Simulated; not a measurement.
# Reflectivity of HfC

HfC (space group Fm3̄m, No. 225), with a = 4.650 Å. The run used PBE and spin–orbit coupling, for independent particles, on a mesh of 14 × 14 × 14 k-points. The carriers enter as a Drude term with a damping of 0.05 eV, which is set by hand.

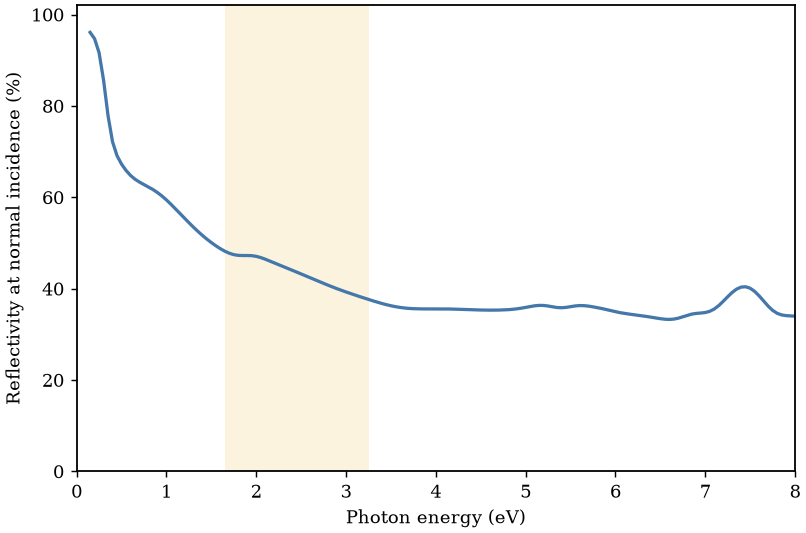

At 0.5 eV the metal reflects 67 % of the light. Within the visible range (shaded) the value runs between 38 and 48 %. Reflectivity falls under one half at 1.6 eV. The carriers alone would have a plasma energy of 3.3 eV; transitions between bands shape the curve as well.

Local fields are left out.

Unless a measurement is named, the values are calculated.

The run (SCF and optical response, PBE, spin-orbit, HfC, 2 atoms, k-mesh 11×11×11, cutoff 420 eV, dense mesh 14×14×14) took 96 s on 4 threads of Intel Xeon Platinum 8488C (Sapphire Rapids), shared host.
